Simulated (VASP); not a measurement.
# Relaxation around Mg on the Ti site in Mg₂TiO₄

Mg on the Ti site in Mg₂TiO₄, a crystal with space group Imma: charge state −2, in a supercell of 56 atoms. The atoms were relaxed with PBEsol in VASP.

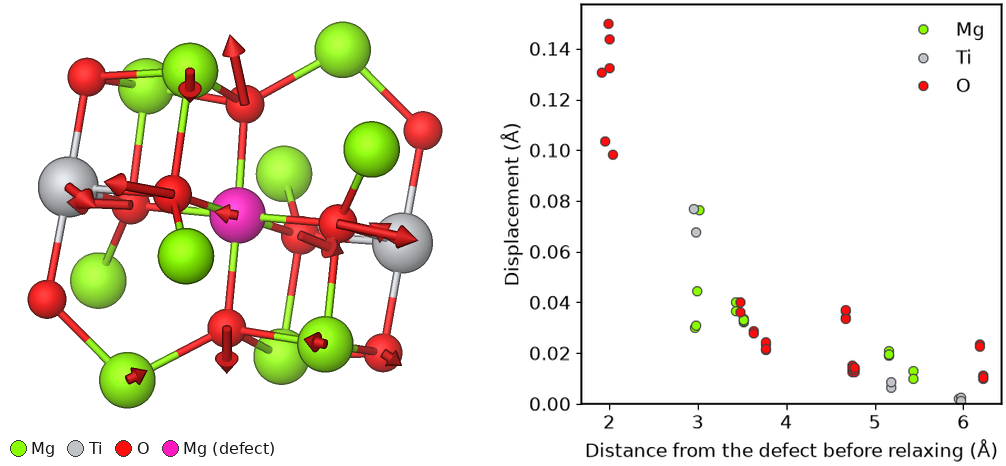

Left: the surroundings of the defect before relaxing, with arrows 10 times as long as the displacements. Right: how far each other atom moves.

The nearest neighbours of the Mg atom are six O. Their distance from it grows from 1.98 to 2.09 Å on average. The largest displacement of another atom is 0.15 Å; beyond 4.2 Å, half the shortest distance between a defect and its periodic image, no atom moves by more than 0.04 Å.

The run (VASP, relaxation of atoms, PBEsol, Mg17Ti7O32, 56 atoms, charge -2, k-mesh 2×2×2, cutoff 400 eV) took 8.2 min on 4 MPI ranks of Intel Xeon 6975P-C (Granite Rapids), shared host.
